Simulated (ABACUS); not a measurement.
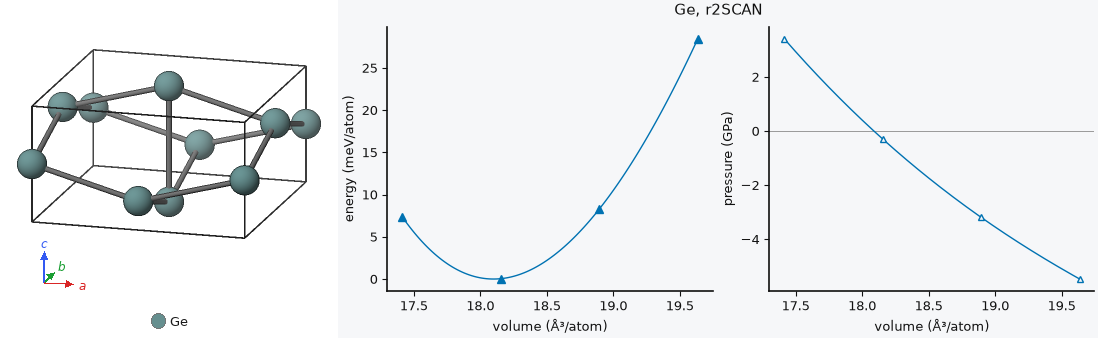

The plot gives the computed energy and pressure against volume for Ge, space group I4_1/amd (No. 141). The conventional cell is drawn beside the plot.

Structure:
```
CELL_PARAMETERS angstrom
-2.57449 2.57449 1.39741
2.57449 -2.57449 1.39741
2.57449 2.57449 -1.39741
ATOMIC_POSITIONS crystal
Ge 0.50000 0.50000 0.00000
Ge 0.25000 0.75000 0.50000
```

How it was computed, with ABACUS 3.10.1: DFT in plane waves or numerical atomic orbitals with pseudopotentials, no spin polarisation; energies at scaled volumes of the given cell, shape and fractions fixed, counted from the fit's minimum, third-order Birch-Murnaghan fit. Level: r2SCAN.

| setting | value |
| --- | --- |
| k mesh | 7×7×7 |
| occupations | Fermi–Dirac |
| smearing width | 0.05 eV |
| potentials | SG15 ONCV 1.2 PBE |
| wave cutoff | 1238 eV |
| density cutoff | 4952 eV |
| program settings | basis pw |

> What equilibrium volume and bulk modulus follow from the curve?

A third-order Birch–Murnaghan fit gives V0 = 18.10 Å³/atom, B0 = 83.4 GPa and B′ = 5.5.

> What does the pressure do across the range?

It falls from 3.42 GPa at volume 17.41 Å³/atom to −5.47 GPa at 19.64 Å³/atom, and changes sign near 18.10 Å³/atom.

Keep in mind: shape and atomic fractions are frozen while scaling, which makes layered, chain and framework solids too stiff.

Run times: 4 of the runs behind this (r2SCAN equation of state; inputs of 2 atoms) took 40 to 54 s of wall time each, on 4 MPI ranks of Intel Xeon Platinum 8488C (Sapphire Rapids). The hosts were shared with other jobs.
